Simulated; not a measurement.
**Geometry relaxation, with input and output: HCl**

- system: HCl
- method: RKS PBE0-D4/def2-TZVP

Figures and captions count atoms from 1; the log counts them from 0 in places.

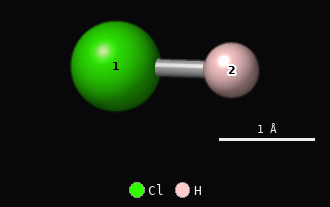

**Figure 1.** The structure as given in the input (ball-and-stick view, seen at a tilt; atoms are numbered from 1 in the order of the input). Bond lengths as drawn: Cl–H 1.30 Å.

## Results in brief

```tsv
quantity	value
outcome	converged
total energy	−12535.3211 eV
mean-field energy	−12535.3165 eV
dispersion energy	−0.0046 eV
SCF solution under orbital rotations	stable
largest force (length of the vector) at the end	0.003 eV/Å
dipole moment	1.26 D
hardware	4 threads of Intel Xeon @ 2.50GHz, 180 GiB of memory available, shared host
wall time	1.6 s (CPU time 3.6 s)
peak memory	0.4 GiB
```

## Input file
```yaml
crystal:
  periodic: [false, false, false]
  atoms:
    - {symbol: Cl, position_ang: [1.819580, -0.370260, -0.435861]}
    - {symbol: H, position_ang: [1.480280, 0.843952, -0.131536]}
basis:
  gaussian: {orbitals: def2-TZVP}
hamiltonian: {xc: pbe0, dispersion: d4}
relax: {f_tol: 0.005, max_steps: 200}
```

Launched with:
```bash
dft run in.yaml --threads 4 --pin off --events-out ev --progress --plain --max-ram 9574MiB
```

## The program's output
```
Functional definition: PBE0
  name "PBE0"
  cite "Adamo & Barone, J. Chem. Phys. 110, 6158 (1999) doi:10.1063/1.478522"
  cite "Perdew, Burke & Ernzerhof, Phys. Rev. Lett. 77, 3865 (1996) doi:10.1103/PhysRevLett.77.3865"
  parent pbe
  parameter a = 0.25
  parameter kappa = 0.804
  parameter beta = 0.06672455060314922
  exchange = (1 - a)*pbe_x(kappa = kappa, mu = beta*pi^2/3) + a*exact_x
  correlation = pbe_c(beta = beta)
312 factors; their error is unknown
mean field evaluation 1: about -12535.0527 eV, gradient 9.4e0 eV
mean field evaluation 2: about -12535.1300 eV, gradient 8.8e0 eV
mean field evaluation 4: about -12535.2727 eV, gradient 2.3e-1 eV
mean field evaluation 8: about -12535.3113 eV, gradient 6.0e-4 eV
mean field -12535.31132949 eV, -460.6641946194 hartree, gradient 4.2e-5 eV, S^2 0.000000; 0 other end points of the search recorded, 0 dependent functions left out
the calculation of the forces begins
reference -12535.31134493 eV, -460.6641951868 hartree; 9, 9 occupied and 34, 34 virtual orbitals, 312 factors
relax step   1: F+E_penalty+E_count = -12535.31592149 eV  Δ(F+E_penalty+E_count) = +0.000e0 eV  max|allowed force component| = 5.214e-1 eV/Å  Δτ_max = 0.0000 Å  (20 SCF iters, accepted)
these checks for a lower state are left out or cut short: starts, cluster_reference, orbital_swaps, neighbouring_geometries, increment
312 factors; their error is unknown
mean field evaluation 16: about -12535.3156 eV, gradient 9.3e-6 eV
mean field -12535.31562970 eV, -460.6643526492 hartree, gradient 9.6e-6 eV, S^2 0.000000; 0 other end points of the search recorded, 0 dependent functions left out
the calculation of the forces begins
reference -12535.31564508 eV, -460.6643532145 hartree; 9, 9 occupied and 34, 34 virtual orbitals, 312 factors
relax step   2: F+E_penalty+E_count = -12535.32021326 eV  Δ(F+E_penalty+E_count) = -4.292e-3 eV  max|allowed force component| = 2.133e-1 eV/Å  Δτ_max = 0.0054 Å  (25 SCF iters, accepted)
these checks for a lower state are left out or cut short: starts, cluster_reference, orbital_swaps, neighbouring_geometries, increment
312 factors; their error is unknown
mean field -12535.31645784 eV, -460.6643830831 hartree, gradient 1.0e-5 eV, S^2 0.000000; 0 other end points of the search recorded, 0 dependent functions left out
the calculation of the forces begins
reference -12535.31647319 eV, -460.6643836470 hartree; 9, 9 occupied and 34, 34 virtual orbitals, 312 factors
relax step   3: F+E_penalty+E_count = -12535.32103558 eV  Δ(F+E_penalty+E_count) = -8.223e-4 eV  max|allowed force component| = 6.439e-3 eV/Å  Δτ_max = 0.0037 Å  (25 SCF iters, accepted)
these checks for a lower state are left out or cut short: starts, cluster_reference, orbital_swaps, neighbouring_geometries, increment
312 factors; their error is unknown
mean field evaluation 32: about -12535.3165 eV, gradient 3.9e-6 eV
mean field -12535.31645820 eV, -460.6643830961 hartree, gradient 3.9e-6 eV, S^2 0.000000; 0 other end points of the search recorded, 0 dependent functions left out
the calculation of the forces begins
reference -12535.31647354 eV, -460.6643836600 hartree; 9, 9 occupied and 34, 34 virtual orbitals, 312 factors
relax step   4: F+E_penalty+E_count = -12535.32103618 eV  Δ(F+E_penalty+E_count) = -5.939e-7 eV  max|allowed force component| = 2.780e-3 eV/Å  Δτ_max = 0.0002 Å  (16 SCF iters, accepted)
```

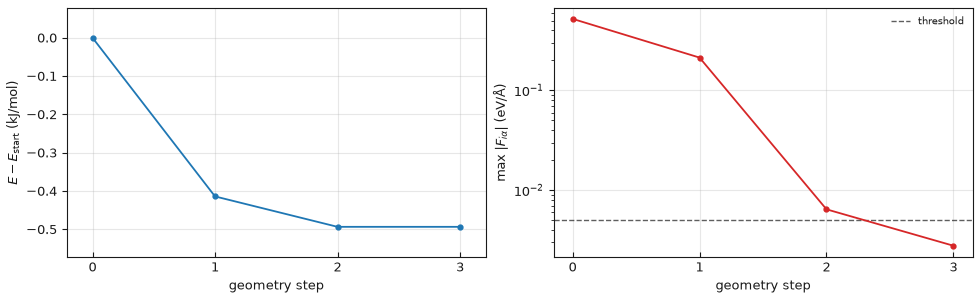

**Figure 2.** Progress of the relaxation, step by step (the first geometry is step 0 here and step 1 in the log). The largest moves after the best rigid fit, 0.009 Å, are those of Cl1 and H2. Largest moves by element: H 0.009 Å, Cl 0.009 Å. Distances before and after: Cl1–H2 1.297 → 1.279 Å. Over 3 geometry steps the energy falls by 0.49 kJ/mol. Largest force component: 0.52 eV/Å at the start, 0.0028 eV/Å at the end. (Atoms are counted from 1 in the order of the input.)

```
312 factors; their error is unknown
mean field -12535.31645820 eV, -460.6643830961 hartree, gradient 1.9e-5 eV, S^2 0.000000; 1 other end points of the search recorded, 0 dependent functions left out
the calculation of the forces begins
reference -12535.31647354 eV, -460.6643836600 hartree; 9, 9 occupied and 34, 34 virtual orbitals, 312 factors
Total energy: -12535.32105152 eV, -460.6645518977 hartree
Atom 0 at     1.817228    -0.361845    -0.433752 Å, force    -0.000777     0.002780     0.000697 eV/Å
Atom 1 at     1.482632     0.835537    -0.133645 Å, force     0.000777    -0.002780    -0.000697 eV/Å
Dipole moment:    -0.068709     0.245881     0.061627 e Å
```

## Trajectory as extended XYZ (Å, eV, eV/Å), 4 frames, from step=1 to step=4
```
2
Properties=species:S:1:pos:R:3:forces:R:3 step=1 energy=-12535.31592
Cl    1.8196   -0.3703   -0.4359   -0.1457   0.5214   0.1307
H     1.4803    0.8440   -0.1315    0.1457  -0.5214  -0.1307
2
Properties=species:S:1:pos:R:3:forces:R:3 step=2 energy=-12535.32021
Cl    1.8182   -0.3652   -0.4346   -0.0596   0.2133   0.0535
H     1.4817    0.8389   -0.1328    0.0596  -0.2133  -0.0535
2
Properties=species:S:1:pos:R:3:forces:R:3 step=3 energy=-12535.32104
Cl    1.8172   -0.3617   -0.4337    0.0018  -0.0064  -0.0016
H     1.4827    0.8354   -0.1337   -0.0018   0.0064   0.0016
2
Properties=species:S:1:pos:R:3:forces:R:3 step=4 energy=-12535.32104
Cl    1.8172   -0.3618   -0.4338   -0.0008   0.0028   0.0007
H     1.4826    0.8355   -0.1336    0.0008  -0.0028  -0.0007
```

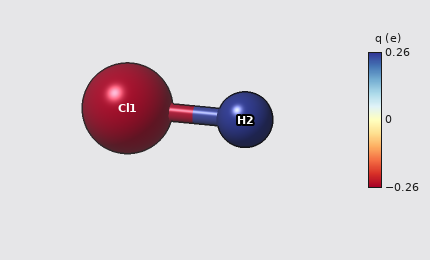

**Figure 3.** Mulliken charges, as the colour of each atom (ball-and-stick view, seen at a tilt; atoms are numbered from 1 in the order of the input). By element: Cl −0.25 and H +0.25 e.
